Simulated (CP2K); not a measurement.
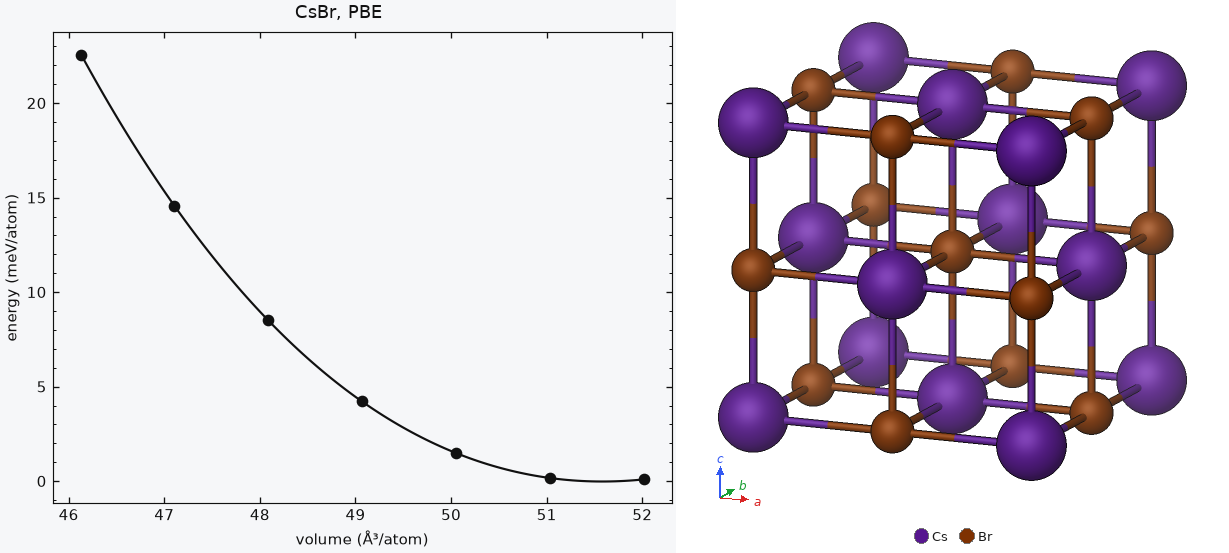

The picture above shows the energy against volume for CsBr, space group Fm-3m (No. 225). The conventional cell is drawn beside the plot.

The given structure:
```cif
data_structure
_symmetry_space_group_name_H-M 'P 1'
_symmetry_Int_Tables_number 1
_cell_length_a 5.1775
_cell_length_b 5.1775
_cell_length_c 5.1775
_cell_angle_alpha 60.000
_cell_angle_beta 60.000
_cell_angle_gamma 60.000
_cell_volume 98.14
loop_
_atom_site_label
_atom_site_type_symbol
_atom_site_fract_x
_atom_site_fract_y
_atom_site_fract_z
_atom_site_occupancy
Cs1 Cs 0.00000 0.00000 0.00000 1
Br1 Br 0.50000 0.50000 0.50000 1
```

Method: DFT in Gaussian orbitals with a plane-wave density, no spin polarisation; energies at scaled volumes of the given cell, shape and fractions fixed, counted from the fit's minimum, third-order Birch-Murnaghan fit (CP2K 2026.2). Level: PBE.

- k mesh: 6×6×6
- occupations: Fermi–Dirac
- smearing width: 0.05 eV
- potentials: GTH PBE with UZH TZVP basis
- density cutoff: 6123 eV
- program settings: ngrids 5, basis sets Cs TZVP-MOLOPT-PBE-GTH-q9, basis sets Br TZVP-MOLOPT-PBE-GTH-q7, cutoff ry 450 Ry, rel cutoff ry 60 Ry

From this curve and the settings, what does the calculation give for the pressure at the same points?

The pressure falls from 1.49 GPa at volume 46.13 Å³/atom to −0.08 GPa at 52.01 Å³/atom.

```
volume (Å³/atom)  pressure (GPa)
           46.13            1.49
           47.11            1.14
           48.09            0.84
           49.07            0.57
           50.05            0.32
           51.03            0.11
           52.01           -0.08
```

The PBE equation of state behind this (2 atoms in its input) needed 2.4 min on one thread of Arm Neoverse V1. The host was shared with other jobs, which can slow a run.
